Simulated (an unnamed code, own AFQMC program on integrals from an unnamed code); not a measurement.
# SiCO (singlet): quantum Monte Carlo beside coupled cluster at distance C1–Si2 = 3.415 Å, cc-pVDZ

How near does AFQMC come to the top of the ladder for SiCO (singlet)?

Method: cc-pVDZ, frozen cores; program: unnamed code, Gaussian basis, and an in-house AFQMC program on its integrals; all values are calculated.

The runs, in order: PBE (unrestricted); r2SCAN (unrestricted); PBE0 (unrestricted); B3LYP (unrestricted); wB97M-V (unrestricted); B2PLYP (unrestricted); CCSD(T) on RHF; CCSDT(Q) on RHF; Phaseless AFQMC, CISD trial on RHF; UHF; CCSD(T) on UHF; CCSDT(Q) on UHF; Phaseless AFQMC, CISD trial on UHF.

13 further runs of the same task are left out: 13 that didn't finish. Runs told in other sessions of the task aren't counted.

**1. The geometry**

The geometry derives from a PBE0/def2-TZVP stationary point (not a proven minimum). One bond is set to the value named and the two fragments are kept rigid.

3 atoms, charge 0, spin multiplicity 1.

Atoms are counted from 1 here; the program's logs count them from 0.

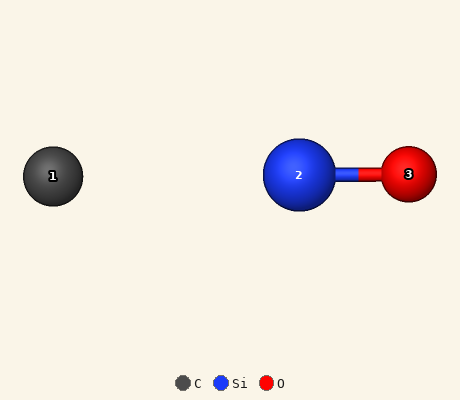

The geometry (carbon dark grey, silicon blue, oxygen red); atoms are numbered from 1 in the order of the file.

Geometry (Å):

```mol
COSi
  3D, bonds by distance, orders not assigned

  3  1  0  0  0  0  0  0  0  0999 V2000
    0.0000    0.0000    2.7815 C   0  0
    0.0000    0.0000   -0.6335 Si  0  0
    0.0000    0.0000   -2.1479 O   0  0
  2  3  8  0
M  END
```

**2. PBE (unrestricted)**

Input file in.yaml:

```yaml
crystal:
  periodic: [false, false, false]
  atoms:
    - {symbol: C, position_ang: [0.000000, 0.000000, 2.781467]}
    - {symbol: Si, position_ang: [0.000000, 0.000000, -0.633533]}
    - {symbol: O, position_ang: [0.000000, 0.000000, -2.147933]}
basis:
  gaussian: {orbitals: cc-pVDZ}
magnetization: {spin_polarized: true, initial_magnetization: 0}
hamiltonian: {xc: {name: PBE}}
output: {orbitals: {seedname: orbitals}}
```

The run is started by

```bash
> dft run in.yaml --threads 1 --pin off --events-out ev --progress --plain --max-ram 1382MiB
```

Output:

```text
Functional definition: PBE
  name "PBE"
  cite "Perdew, Burke & Ernzerhof, Phys. Rev. Lett. 77, 3865 (1996) doi:10.1103/PhysRevLett.77.3865"
  parent pbe
  parameter kappa = 0.804
  parameter beta = 0.06672455060314922
  exchange = pbe_x(kappa = kappa, mu = beta*pi^2/3)
  correlation = pbe_c(beta = beta)
553 factors; their error is unknown
mean field evaluation 1: about -10935.2999 eV, gradient 4.8e1 eV
mean field evaluation 2: about -10716.9704 eV, gradient 1.4e2 eV
mean field evaluation 4: about -10773.5318 eV, gradient 1.1e2 eV
mean field evaluation 8: about -10944.8963 eV, gradient 1.8e-2 eV
mean field evaluation 16: about -10946.3946 eV, gradient 6.3e-1 eV
mean field evaluation 32: about -10946.3790 eV, gradient 3.0e-1 eV
mean field evaluation 64: about -10944.8963 eV, gradient 8.1e-4 eV
mean field evaluation 96: about -10946.4051 eV, gradient 2.8e-6 eV
mean field evaluation 128: about -10946.2937 eV, gradient 5.6e-1 eV
mean field evaluation 160: about -10946.2816 eV, gradient 2.4e0 eV
mean field -10946.40506532 eV, -402.2729664108 hartree, gradient 6.9e-6 eV, S^2 1.004284; 13 other end points of the search recorded, 0 dependent functions left out
reference -10946.40509063 eV, -402.2729673410 hartree; 14, 14 occupied and 32, 32 virtual orbitals, 553 factors
Total energy: -10946.40509063 eV, -402.2729673410 hartree
```

Run time: 4.1 s. Hardware: 1 thread of AMD EPYC 9R45 (Zen 5), shared host.

From the report: ⟨S²⟩ of the determinant 1.004 (pure singlet: 0.00). The determinant of PBE (⟨S²⟩ 1.00) is far from a pure spin state, so its energy mixes those of several spin states; that is harmless only where they are near-degenerate.

**3. r2SCAN (unrestricted)**

in.yaml, as its differences from that of step 2:

```diff
@@ -9,3 +9,2 @@
 magnetization: {spin_polarized: true, initial_magnetization: 0}
-hamiltonian: {xc: {name: PBE}}
-output: {orbitals: {seedname: orbitals}}
+hamiltonian: {xc: {name: r2SCAN}}
```

The command is unchanged.

Output (excerpt; [...] marks lines left out):

```text
Functional definition: r2SCAN
  name "r2SCAN"
  cite "Furness, Kaplan, Ning, Perdew & Sun, J. Phys. Chem. Lett. 11, 8208 (2020) doi:10.1021/acs.jpclett.0c02405"
  cite "Furness, Kaplan, Ning, Perdew & Sun, J. Phys. Chem. Lett. 11, 9248 (2020) doi:10.1021/acs.jpclett.0c03077"
  parent r2scan
[...]
553 factors; their error is unknown
[...]
mean field -10951.48003847 eV, -402.4594682340 hartree, gradient 7.6e-6 eV, S^2 1.008257; 12 other end points of the search recorded, 0 dependent functions left out
reference -10951.48004698 eV, -402.4594685467 hartree; 14, 14 occupied and 32, 32 virtual orbitals, 553 factors
Total energy: -10951.48004698 eV, -402.4594685467 hartree
```

Wall time 9.5 s (1 thread of AMD EPYC 9R45 (Zen 5), shared host).

From the report: ⟨S²⟩ of the determinant 1.008 (pure singlet: 0.00). The determinant of r2SCAN (⟨S²⟩ 1.01) is far from a pure spin state, so its energy mixes those of several spin states; that is harmless only where they are near-degenerate.

**4. PBE0 (unrestricted)**

in.yaml, as its differences from that of step 3:

```diff
@@ -9,2 +9,3 @@
 magnetization: {spin_polarized: true, initial_magnetization: 0}
-hamiltonian: {xc: {name: r2SCAN}}
+hamiltonian: {xc: {name: PBE0}}
+output: {orbitals: {seedname: orbitals}}
```

Same command.

Output (excerpt; [...] marks lines left out):

```text
Functional definition: PBE0
  name "PBE0"
  cite "Adamo & Barone, J. Chem. Phys. 110, 6158 (1999) doi:10.1063/1.478522"
  cite "Perdew, Burke & Ernzerhof, Phys. Rev. Lett. 77, 3865 (1996) doi:10.1103/PhysRevLett.77.3865"
  parent pbe
[...]
447 factors; integrals over basis functions are off by at most 4.4e-4 eV
[...]
mean field -10947.01506774 eV, -402.2953835861 hartree, gradient 2.0e-6 eV, S^2 1.005495; 5 other end points of the search recorded, 0 dependent functions left out
reference -10947.01508685 eV, -402.2953842883 hartree; 14, 14 occupied and 32, 32 virtual orbitals, 447 factors
Total energy: -10947.01508685 eV, -402.2953842883 hartree
```

It took 1.5 s on 1 thread of AMD EPYC 9R45 (Zen 5), shared host.

From the report: ⟨S²⟩ of the determinant 1.005 (pure singlet: 0.00). The determinant of PBE0 (⟨S²⟩ 1.01) is far from a pure spin state, so its energy mixes those of several spin states; that is harmless only where they are near-degenerate.

**5. B3LYP (unrestricted)**

in.yaml, as its differences from that of step 4:

```diff
@@ -9,3 +9,2 @@
 magnetization: {spin_polarized: true, initial_magnetization: 0}
-hamiltonian: {xc: {name: PBE0}}
-output: {orbitals: {seedname: orbitals}}
+hamiltonian: {xc: {name: B3LYP}}
```

Launched as before.

Output (excerpt; [...] marks lines left out):

```text
Functional definition: B3LYP
  name "B3LYP"
  cite "Stephens, Devlin, Chabalowski & Frisch, J. Phys. Chem. 98, 11623 (1994) doi:10.1021/j100096a001"
  cite "Becke, Phys. Rev. A 38, 3098 (1988) doi:10.1103/PhysRevA.38.3098"
  cite "Lee, Yang & Parr, Phys. Rev. B 37, 785 (1988) doi:10.1103/PhysRevB.37.785"
  cite "Vosko, Wilk & Nusair, Can. J. Phys. 58, 1200 (1980) doi:10.1139/p80-159"
[...]
447 factors; integrals over basis functions are off by at most 4.4e-4 eV
[...]
mean field -10954.59541224 eV, -402.5739561082 hartree, gradient 3.1e-6 eV, S^2 1.004352; 9 other end points of the search recorded, 0 dependent functions left out
reference -10954.59559294 eV, -402.5739627491 hartree; 14, 14 occupied and 32, 32 virtual orbitals, 447 factors
Total energy: -10954.59559294 eV, -402.5739627491 hartree
```

Wall time 4.1 s (1 thread of AMD EPYC 9R45 (Zen 5), shared host).

From the report: ⟨S²⟩ of the determinant 1.004 (pure singlet: 0.00). The determinant of B3LYP (⟨S²⟩ 1.00) is far from a pure spin state, so its energy mixes those of several spin states; that is harmless only where they are near-degenerate.

**6. wB97M-V (unrestricted)**

in.yaml, as its differences from that of step 5:

```diff
@@ -9,2 +9,3 @@
 magnetization: {spin_polarized: true, initial_magnetization: 0}
-hamiltonian: {xc: {name: B3LYP}}
+hamiltonian: {xc: {name: wB97M-V}}
+output: {orbitals: {seedname: orbitals}}
```

The command is unchanged.

Output (excerpt; [...] marks lines left out):

```text
Functional definition: wB97M-V
  name "wB97M-V"
  cite "Mardirossian & Head-Gordon, J. Chem. Phys. 144, 214110 (2016) doi:10.1063/1.4952647"
  cite "Becke, J. Chem. Phys. 107, 8554 (1997) doi:10.1063/1.475007"
  cite "Vydrov & Van Voorhis, J. Chem. Phys. 133, 244103 (2010) doi:10.1063/1.3521275"
  # Of w^i u^j: cxij and so on, Table III.
[...]
  gx(w, u) = 1 - cx + cx01*u + cx10*w
  gss(w, u) = css00 + css04*u^4 + css10*w + css20*w^2 + css43*w^4*u^3
  gos(w, u) = cos00 + cos10*w + (cos20 + cos21*u)*w^2 + (cos60 + cos61*u)*w^6
[...]
      + integral(e_c_pw_mod_opposite_spin*gos(b97_w_opposite, b97_u_opposite)) + vv10(b, c)
447 factors; integrals over basis functions are off by at most 4.4e-4 eV
127 factors; integrals over basis functions are off by at most 5.1e-5 eV
[...]
mean field -10952.65282650 eV, -402.5025673993 hartree, gradient 2.7e-6 eV, S^2 1.001663; 7 other end points of the search recorded, 0 dependent functions left out
reference -10952.65285886 eV, -402.5025685882 hartree; 14, 14 occupied and 32, 32 virtual orbitals, 447 factors
Total energy: -10952.65285886 eV, -402.5025685882 hartree
```

Wall time 12 s (1 thread of AMD EPYC 9R45 (Zen 5), shared host).

From the report: ⟨S²⟩ of the determinant 1.002 (pure singlet: 0.00). The determinant of wB97M-V (⟨S²⟩ 1.00) is far from a pure spin state, so its energy mixes those of several spin states; that is harmless only where they are near-degenerate.

**7. B2PLYP (unrestricted)**

in.yaml, as its differences from that of step 6:

```diff
@@ -9,3 +9,3 @@
 magnetization: {spin_polarized: true, initial_magnetization: 0}
-hamiltonian: {xc: {name: wB97M-V}}
-output: {orbitals: {seedname: orbitals}}
+hamiltonian: {xc: {name: B2PLYP}}
+correlation: {electrons: outside_noble_gas}
```

Launched as before.

Output (excerpt; [...] marks lines left out):

```text
Functional definition: B2PLYP
  name "B2PLYP"
  cite "Grimme, J. Chem. Phys. 124, 034108 (2006) doi:10.1063/1.2148954"
  cite "Becke, Phys. Rev. A 38, 3098 (1988) doi:10.1103/PhysRevA.38.3098"
  cite "Lee, Yang & Parr, Phys. Rev. B 37, 785 (1988) doi:10.1103/PhysRevB.37.785"
[...]
447 factors; integrals over basis functions are off by at most 4.4e-4 eV
[...]
mean field -10945.09839552 eV, -402.2249471812 hartree, gradient 7.8e-7 eV, S^2 1.006880; 8 other end points of the search recorded, 0 dependent functions left out
7 core orbitals not correlated: weight in the atoms' cores, before any rotation towards them, 1.000 or more for the frozen orbitals, at most 0.000 for the correlated occupied ones
reference -10945.09851066 eV, -402.2249514127 hartree; 7, 7 occupied and 32, 32 virtual orbitals, 447 factors
second order -11.37877770 eV of doubles, -0.00000000 eV of singles
Total energy: -10948.17078064 eV, -402.3378552519 hartree
```

Wall time 2.4 s (1 thread of AMD EPYC 9R45 (Zen 5), shared host).

From the report: ⟨S²⟩ of the determinant 1.007 (pure singlet: 0.00). The determinant of B2PLYP (⟨S²⟩ 1.01) is far from a pure spin state, so its energy mixes those of several spin states; that is harmless only where they are near-degenerate.

**8. CCSD(T) on RHF**

in.yaml, as its differences from that of step 7:

```diff
@@ -8,4 +8,3 @@
   gaussian: {orbitals: cc-pVDZ}
-magnetization: {spin_polarized: true, initial_magnetization: 0}
-hamiltonian: {xc: {name: B2PLYP}}
-correlation: {electrons: outside_noble_gas}
+magnetization: {spin_polarized: false}
+correlation: {method: ccsd_t, electrons: outside_noble_gas, hamiltonian_folder: ham}
```

Launched as before.

Output (excerpt; [...] marks lines left out):

```text
Functional definition: HF
  name "HF"
  cite "Fock, Z. Phys. 61, 126 (1930) doi:10.1007/BF01340294"
  parent pbe
[...]
447 factors; integrals over basis functions are off by at most 4.4e-4 eV
[...]
mean field -10922.27096611 eV, -401.3860546234 hartree, gradient 2.7e-6 eV, S^2 0.000000; 9 other end points of the search recorded, 0 dependent functions left out; unrestricted orbitals would lower it
[...]
determinant -10922.27096611 eV, -401.3860546234 hartree, with singles and doubles -10932.53054876 eV, -401.7630873315 hartree
determinant -10922.10782331 eV, -401.3800592361 hartree, with singles and doubles -10932.41607451 eV, -401.7588804805 hartree
determinant -10922.27096611 eV, -401.3860546234 hartree, with singles and doubles -10932.66387047 eV, -401.7679868139 hartree
determinant -10922.10782331 eV, -401.3800592361 hartree, with singles and doubles -10932.54998336 eV, -401.7638015400 hartree
unrestricted determinant -10924.07000448 eV, -401.4521680639 hartree, S^2 1.0119
7 core orbitals not correlated: weight in the atoms' cores, before any rotation towards them, 1.000 or more for the frozen orbitals, at most 0.000 for the correlated occupied ones
reference -10922.27096611 eV, -401.3860546234 hartree; 7, 7 occupied and 32, 32 virtual orbitals, 447 factors
second order -9.28004585 eV of doubles, -0.00000000 eV of singles
cycle   1  -10.39290087 eV  change    3.5e-6 eV  update   3.3e-6
perturbative correction -0.41816436 eV, -0.0153672570 hartree
Total energy: -10933.08203134 eV, -401.7833539426 hartree
```

Wall time 0.87 s (1 thread of AMD EPYC 9R45 (Zen 5), shared host).

From the report: correlation -10.8111 eV; T1 0.026; largest double amplitude 0.25.

This run also writes the integrals to the folder ham.

**9. CCSDT(Q) on RHF**

in.yaml, as its differences from that of step 8:

```diff
@@ -9,2 +9,2 @@
 magnetization: {spin_polarized: false}
-correlation: {method: ccsd_t, electrons: outside_noble_gas, hamiltonian_folder: ham}
+correlation: {method: ccsdt_q, electrons: outside_noble_gas}
```

The command is unchanged.

Output:

```text
Functional definition: HF
  name "HF"
  cite "Fock, Z. Phys. 61, 126 (1930) doi:10.1007/BF01340294"
  parent pbe
  exchange = exact_x
  correlation = 0
799 factors; integrals over basis functions are off by at most 1.6e-7 eV
mean field evaluation 1: about -10916.9156 eV, gradient 4.6e1 eV
mean field evaluation 2: about -10916.9208 eV, gradient 4.6e1 eV
mean field evaluation 4: about -10922.2020 eV, gradient 3.2e0 eV
mean field evaluation 8: about -10922.2711 eV, gradient 8.7e-5 eV
mean field evaluation 16: about -10922.2637 eV, gradient 1.2e-1 eV
mean field evaluation 32: about -10922.2530 eV, gradient 2.6e0 eV
mean field evaluation 64: about -10922.2693 eV, gradient 7.0e-1 eV
mean field evaluation 96: about -10922.2711 eV, gradient 6.8e-4 eV
mean field evaluation 128: about -10922.2017 eV, gradient 3.2e0 eV
mean field -10922.27109615 eV, -401.3860594022 hartree, gradient 2.8e-6 eV, S^2 0.000000; 9 other end points of the search recorded, 0 dependent functions left out; unrestricted orbitals would lower it
[... 2 lines left out ...]
determinant -10922.27109615 eV, -401.3860594022 hartree, with singles and doubles -10932.53071729 eV, -401.7630935250 hartree
determinant -10922.10793948 eV, -401.3800635051 hartree, with singles and doubles -10932.41622033 eV, -401.7588858393 hartree
determinant -10922.27109615 eV, -401.3860594022 hartree, with singles and doubles -10932.66403567 eV, -401.7679928851 hartree
determinant -10922.10793948 eV, -401.3800635051 hartree, with singles and doubles -10932.55013363 eV, -401.7638070623 hartree
unrestricted determinant -10924.07013434 eV, -401.4521728363 hartree, S^2 1.0119
7 core orbitals not correlated: weight in the atoms' cores, before any rotation towards them, 1.000 or more for the frozen orbitals, at most 0.000 for the correlated occupied ones
[... 1 line left out ...]
second order -9.28009273 eV of doubles, -0.00000000 eV of singles
[... 326 lines left out ...]
the amplitudes didn't converge, or were refused; trying again from the screening CCSD amplitudes
[... 325 lines left out ...]
Error: not converged in 300 cycles: update norm 6.524e-3, energy change -1.276e-2 eV, smallest ratio of the change in the update to the step in singles and doubles: 1.2e-6
```

Wall time 92 s (1 thread of AMD EPYC 9R45 (Zen 5), shared host); peak memory 0.4 GiB.

The run did not converge; it gives no energy for the table.

**10. Phaseless AFQMC, CISD trial on RHF**

It reads the integrals that the CCSD(T) run on this determinant wrote.

The run is started by

```bash
> afqmc ham --method phaseless --trial cisd --walkers 60 --populations 1 --least-time 40 --time-step 0.005 --steps-per-block 50 --equilibration-blocks 40 --max-blocks 300 --target-error 0.0009 --factor-cut 1e-05 --seed 34 --release-times 0.24,0.51,0.99,1.62,2.4 --release-step 0.03 --release-every 4 --taylor-order 6
```

Output:

```text
orbitals 39  electrons 7 7  factors 267 of 447
reference energy -401.38605462 Eh
CCSD correlation -0.38193132 Eh in 24 cycles, weight of the determinant in the CISD state 0.7142
energy of the start -401.767986 Eh
 block  time / (1/Eh)  mean weight  energy / Eh
     1     0.250  1.0009  -401.758213
     2     0.500  0.9989  -401.766225
     3     0.750  1.0020  -401.769825
     4     1.000  0.9979  -401.770391
     5     1.250  0.9978  -401.778310
     6     1.500  0.9996  -401.775096
     7     1.750  1.0007  -401.782753
     8     2.000  1.0033  -401.769186
     9     2.250  0.9970  -401.766460
    10     2.500  0.9980  -401.771392
    17     4.250  1.0018  -401.786072
    25     6.250  1.0009  -401.794346
    33     8.250  0.9950  -401.758950
    41    10.250  0.9984  -401.763010
    49    12.250  1.0025  -401.796053
    57    14.250  1.0028  -401.813127
    65    16.250  0.9963  -401.797064
    73    18.250  0.9978  -401.788476
    81    20.250  1.0006  -401.770612
    89    22.250  0.9967  -401.764361
    97    24.250  1.0036  -401.776665
   105    26.250  1.0034  -401.805255
   113    28.250  1.0016  -401.760691
   121    30.250  0.9936  -401.780074
   129    32.250  1.0043  -401.763781
   137    34.250  0.9997  -401.805624
   145    36.250  0.9989  -401.773529
   153    38.250  1.0049  -401.783953
   161    40.250  0.9985  -401.801037
   169    42.250  0.9994  -401.816875
   177    44.250  0.9999  -401.806954
   185    46.250  1.0027  -401.788051
   193    48.250  1.0029  -401.781244
   201    50.250  1.0051  -401.830000
   209    52.250  1.0057  -401.776106
   217    54.250  0.9989  -401.773063
   225    56.250  0.9993  -401.771297
   233    58.250  1.0017  -401.793481
   241    60.250  1.0015  -401.812356
   249    62.250  0.9945  -401.762717
   257    64.250  1.0008  -401.791473
   265    66.250  0.9978  -401.764765
   273    68.250  0.9983  -401.764058
   281    70.250  0.9977  -401.764300
   289    72.250  1.0000  -401.816459
   297    74.250  1.0019  -401.800531
   305    76.250  0.9901  -401.776131
   313    78.250  0.9995  -401.788664
   321    80.250  0.9985  -401.796367
   329    82.250  0.9964  -401.782783
   337    84.250  1.0015  -401.793697
blocks merged  error / Eh  count
     1  0.001260  300
     2  0.001480  150
     4  0.001705  75
     8  0.001885  37
    16  0.002150  18
    32  0.001710  9
released: time / (1/Eh)  energy / Eh  error  mean overlap
  0.24  -401.789596  0.002335  1.0052
  0.51  -401.788883  0.002744  1.0157
  0.99  -401.779141  0.005764  1.0338
  1.62  -401.773997  0.011873  1.0842
  2.40  -401.786866  0.009388  1.0182
energy -401.788166 +/- 0.002150 Eh
```

Energy -10933.2130 ± 0.0585 eV. Caveats: constraint bias not in the error; error above the target.

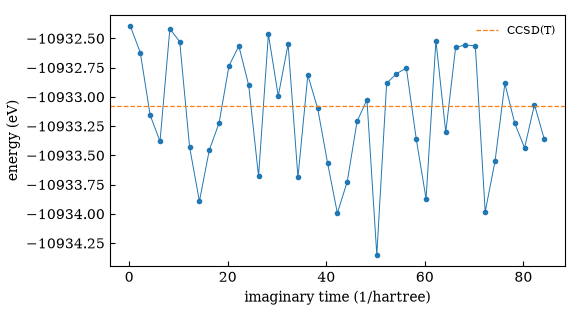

Block energies along the walk.

**11. UHF**

in.yaml, as its differences from that of step 9:

```diff
@@ -8,3 +8,4 @@
   gaussian: {orbitals: cc-pVDZ}
-magnetization: {spin_polarized: false}
-correlation: {method: ccsdt_q, electrons: outside_noble_gas}
+magnetization: {spin_polarized: true, initial_magnetization: 0}
+hamiltonian: {xc: hf}
+output: {orbitals: {seedname: orbitals}}
```

The run is started by

```bash
> dft run in.yaml --threads 1 --pin off --events-out ev --progress --plain --max-ram 1382MiB
```

Output (excerpt; [...] marks lines left out):

```text
Functional definition: HF
  name "HF"
  cite "Fock, Z. Phys. 61, 126 (1930) doi:10.1007/BF01340294"
  parent pbe
[...]
447 factors; integrals over basis functions are off by at most 4.4e-4 eV
[...]
mean field -10924.07000448 eV, -401.4521680640 hartree, gradient 3.8e-6 eV, S^2 1.011895; 7 other end points of the search recorded, 0 dependent functions left out
reference -10924.07000448 eV, -401.4521680640 hartree; 14, 14 occupied and 32, 32 virtual orbitals, 447 factors
Total energy: -10924.07000448 eV, -401.4521680640 hartree
```

Wall time 0.57 s (1 thread of AMD EPYC 9R45 (Zen 5), shared host).

From the report: ⟨S²⟩ of the determinant 1.012 (pure singlet: 0.00). The determinant of HF (⟨S²⟩ 1.01) is far from a pure spin state, so its energy mixes those of several spin states; that is harmless only where they are near-degenerate.

[end of part 1 of 2]
